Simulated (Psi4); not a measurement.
# LiCl (SMILES [Li][Cl]): a chain of runs

We compute a structure relaxation (r2SCAN/def2-SVP), then vibrational wavenumbers of LiCl. The job is set up through an ASE script.

The calculation is run with Psi4 1.11.

**What was measured.**

From Huber and Herzberg, Constants of Diatomic Molecules, for the gas: bond length 2.02067 Å.

The runs below are set against these values where they give the same quantity.

## Step 1: The system as given

LiCl: 2 atoms, total charge 0, spin state singlet. As SMILES, `[Li][Cl]`. All atoms were displaced at random from a relaxed shape. The run starts from this shape.

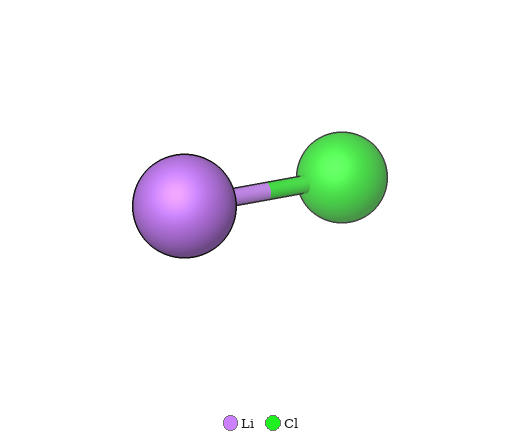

Viewed from a chosen angle; lithium purple, chlorine green.

## Step 2: A structure relaxation at r2SCAN/def2-SVP (density fitting) (run 1)

The input, clli.xyz:

```xyz
2
ClLi
Li     0.803174    -0.231341     0.491853
Cl    -0.852447     0.357048    -0.463309
```

The input, run_ase.py:

```python
import numpy as np
from ase.calculators.psi4 import Psi4
from ase.io import read
from ase.optimize import FIRE

atoms = read('clli.xyz')
calc = Psi4(atoms=atoms, method='r2scan', basis='def2-SVP', memory='1600MB', num_threads=1, charge=0, multiplicity=1, label='clli', reference='rks')
atoms.calc = calc

opt = FIRE(atoms)
done = opt.run(fmax=0.01, steps=40)
print('converged:', done)
for s, p in zip(atoms.symbols, atoms.positions):
    print(f'{s:2s} {p[0]:12.6f} {p[1]:12.6f} {p[2]:12.6f}')
```

The run is started by

```bash
$ python run_ase.py
```

clli.dat:

```text
[...]
  Running in c1 symmetry.
[...]
  Nuclear repulsion =   13.364169309661218
[...]
  Multiplicity = 1
[...]
  Nalpha       = 10
  Nbeta        = 10
[...]
    Number of basis functions: 27
[...]
   @DF-RKS iter   1:  -467.53857233906854   -2.60165e-01   1.28566e-02 DIIS/ADIIS
[...]
   @DF-RKS iter   9:  -467.60800454286846   -5.62750e-12   3.44733e-09 DIIS
[...]
    Orbital Energies [Eh]
    ---------------------
    Doubly Occupied:
       1A   -101.054768     2A     -9.253484     3A     -6.998396
       4A     -6.997070     5A     -6.997070     6A     -1.950919
       7A     -0.655757     8A     -0.232848     9A     -0.208963
      10A     -0.208963
[...]
  @DF-RKS Final Energy:  -467.60800454286846
   => Energetics <=
    Nuclear Repulsion Energy =             13.3641693096612180
    One-Electron Energy =                -673.6662032380525034
    Two-Electron Energy =                 222.8749539149812620
    DFT Exchange-Correlation Energy =     -30.1809245294583874
    Empirical Dispersion Energy =           0.0000000000000000
    VV10 Nonlocal Energy =                  0.0000000000000000
    Total Energy =                       -467.6080045428684571
[...]
 Multipole Moments:
 ------------------------------------------------------------------------------------
     Multipole            Electronic (a.u.)      Nuclear  (a.u.)        Total (a.u.)
 ------------------------------------------------------------------------------------
 L = 1.  Multiply by 2.5417464519 to convert [e a0] to [Debye]
 Dipole X            :          3.2725078           -1.0809560            2.1915518
 Dipole Y            :         -1.1630123            0.3841596           -0.7788528
 Dipole Z            :          1.8879775           -0.6236259            1.2643516
 Magnitude           :                                                    2.6472808
[...]
  -Total Gradient:
     Atom            X                  Y                   Z
    ------   -----------------  -----------------  -----------------
       1        0.000048300810    -0.000017165525     0.000027865690
       2        0.000150219220    -0.000053386249     0.000086664619
[...]
```

Standard output:

```text
Step     Time          Energy          fmax
FIRE:    0 hh:mm:ss   -12724.260328        0.196019
FIRE:    1 hh:mm:ss   -12724.260939        0.157468
FIRE:    2 hh:mm:ss   -12724.261665        0.090230
FIRE:    3 hh:mm:ss   -12724.261920        0.009331
converged: True
Li     0.811106    -0.234160     0.496429
Cl    -0.860681     0.359974    -0.468059
```

Run time: 5.1 s. Hardware: 1 thread of AMD EPYC 9R45 (Zen 5), shared host; peak memory 0.31 GiB.

Steps, from the record of the run:

```csv
step,energy from the first frame kept (eV),largest force (eV/Å)
0,0.0000,0.1960
1,-0.0006,0.1575
2,-0.0013,0.0902
3,-0.0016,0.0093
```

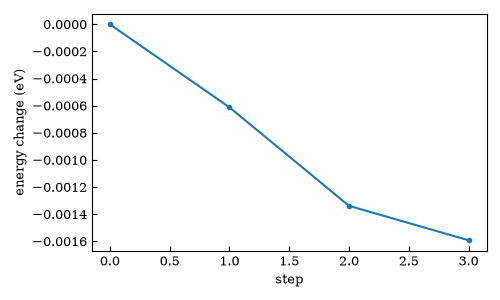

Energy along the run.

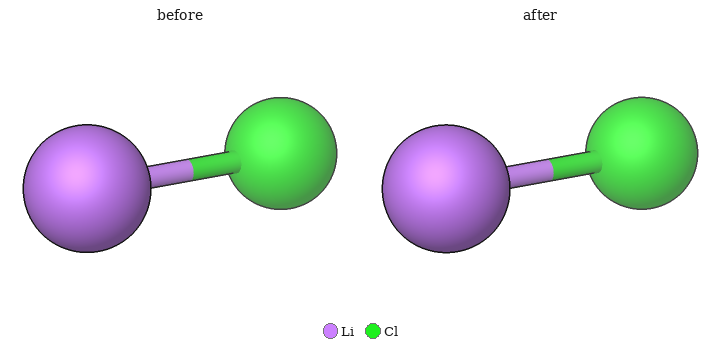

Before and after, at one scale.

After the run. Bond lengths: Li1–Cl2 2.019 Å.

## Step 3: The harmonic vibrations at r2SCAN/def2-SVP (density fitting) (run 2)

The input, clli.xyz:

```xyz
2
ClLi
Li     0.816639    -0.236126     0.499621
Cl    -0.855149     0.358008    -0.464868
```

The input, clli_ase.py:

```python
import numpy as np
from ase.calculators.psi4 import Psi4
from ase.io import read
from ase.vibrations import Vibrations

a = read('clli.xyz')
calc = Psi4(atoms=a, method='r2scan', basis='def2-SVP', memory='1600MB', num_threads=1, charge=0, multiplicity=1, label='psi4-calc')
a.calc = calc

vib = Vibrations(a, delta=0.005)
vib.run()
vib.summary()
```

The run is started by

```bash
$ python clli_ase.py
```

psi4-calc.dat:

```text
[...]
  Running in c1 symmetry.
[...]
  Nuclear repulsion =   13.379956787677227
[...]
  Multiplicity = 1
[...]
  Nalpha       = 10
  Nbeta        = 10
[...]
    Number of basis functions: 27
[...]
   @DF-RKS iter   1:  -467.53746656030233   -2.68189e-01   1.29653e-02 DIIS/ADIIS
[...]
   @DF-RKS iter   9:  -467.60800455951107   -4.66116e-12   3.55136e-09 DIIS
[...]
    Orbital Energies [Eh]
    ---------------------
    Doubly Occupied:
       1A   -101.054845     2A     -9.253588     3A     -6.998490
       4A     -6.997175     5A     -6.997175     6A     -1.950649
       7A     -0.655931     8A     -0.232969     9A     -0.209139
      10A     -0.209139
[...]
  @DF-RKS Final Energy:  -467.60800455951107
   => Energetics <=
    Nuclear Repulsion Energy =             13.3799567876772265
    One-Electron Energy =                -673.6958847653187377
    Two-Electron Energy =                 222.8891383215916164
    DFT Exchange-Correlation Energy =     -30.1812149034611537
    Empirical Dispersion Energy =           0.0000000000000000
    VV10 Nonlocal Energy =                  0.0000000000000000
    Total Energy =                       -467.6080045595110732
[...]
 Multipole Moments:
 ------------------------------------------------------------------------------------
     Multipole            Electronic (a.u.)      Nuclear  (a.u.)        Total (a.u.)
 ------------------------------------------------------------------------------------
 L = 1.  Multiply by 2.5417464519 to convert [e a0] to [Debye]
 Dipole X            :          3.2720104           -1.0809564            2.1910540
 Dipole Y            :         -1.1628344            0.3841593           -0.7786751
 Dipole Z            :          1.8779044           -0.6203931            1.2575113
 Magnitude           :                                                    2.6435558
[...]
  -Total Gradient:
     Atom            X                  Y                   Z
    ------   -----------------  -----------------  -----------------
       1       -0.000321735970     0.000114341240    -0.000184653939
       2        0.000503637100    -0.000178986786     0.000289052423
[...]
```

On the terminal:

```text
---------------------
  #    meV     cm^-1
---------------------
  0    0.8i      6.7i
  1    0.8i      6.5i
  2    0.7i      5.6i
  3    1.0       8.0
  4    1.0       8.1
  5   82.8     667.9
---------------------
Zero-point energy: 0.042 eV
```

Wall time 14 s (1 thread of AMD EPYC 9R45 (Zen 5), shared host); peak memory 0.39 GiB.

## Step 4: Results

| quantity | value |
| --- | --- |
| run 1, r2SCAN/def2-SVP: total energy at the end | -467.60800 Eh |
| run 1, r2SCAN/def2-SVP: dipole moment | 6.73 D |
| run 1, r2SCAN/def2-SVP: HOMO energy | -5.69 eV |
| run 1, r2SCAN/def2-SVP: LUMO energy | -1.16 eV |
| run 1, r2SCAN/def2-SVP: HOMO–LUMO gap | 4.53 eV |
| run 1, r2SCAN/def2-SVP: bond length | 2.019 Å |

**Reading.** The optimisation (run 1, r2SCAN/def2-SVP) took 3 steps and changed the energy by -0.002 eV. Experiment gives 2.021 Å for the bond length (Huber and Herzberg, Constants of Diatomic Molecules), so the computed value is 0.001 Å (0.1 %) too low.
